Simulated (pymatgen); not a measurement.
# The Debye–Waller factor in a powder pattern: Ti₂Ag

Ti₂Ag (space group I4/mmm, No. 139); a = 2.945 Å and c = 11.824 Å (computed by DFT). The lines were computed for Cu Kα₁ radiation (1.5406 Å) by kinematic theory, once with the atoms at rest and then with B factors that average 1.36 Å², 2.72 Å² and 5.44 Å². Each pattern is scaled to its strongest line; the right panel compares each line with its height for atoms at rest, relative to the line at the lowest angle.

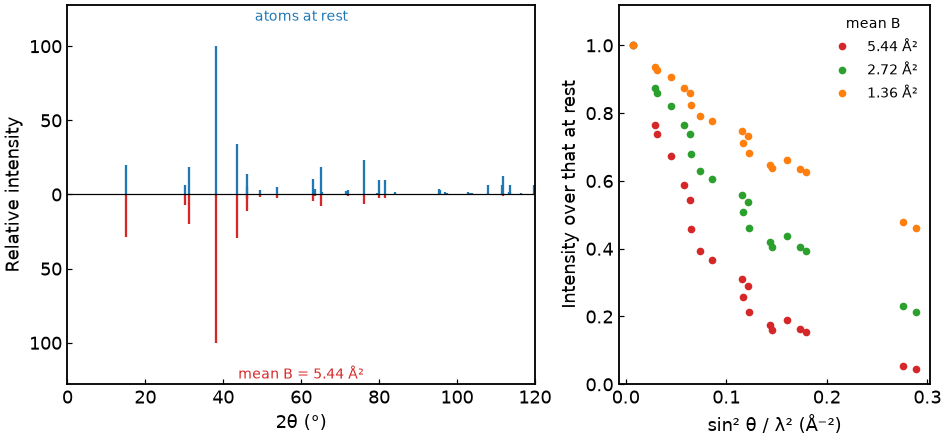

Thermal motion leaves every line where it is and weakens it by exp(−2B sin² θ/λ²), the more the higher the angle. (219) at 111.81°, the line at the highest angle that all runs share, keeps 5 % of its intensity when B averages 5.44 Å², measured against (002) at 14.97°. The formula with that mean B gives 5 %. The run says nothing on whether this crystal structure is the stable one.

What the underlying runs cost (pymatgen, X-ray powder pattern, Ti2Ag): 4 runs, 1.4 to 1.5 s each, on 1 thread of Intel Xeon Platinum 8488C (Sapphire Rapids), shared host.
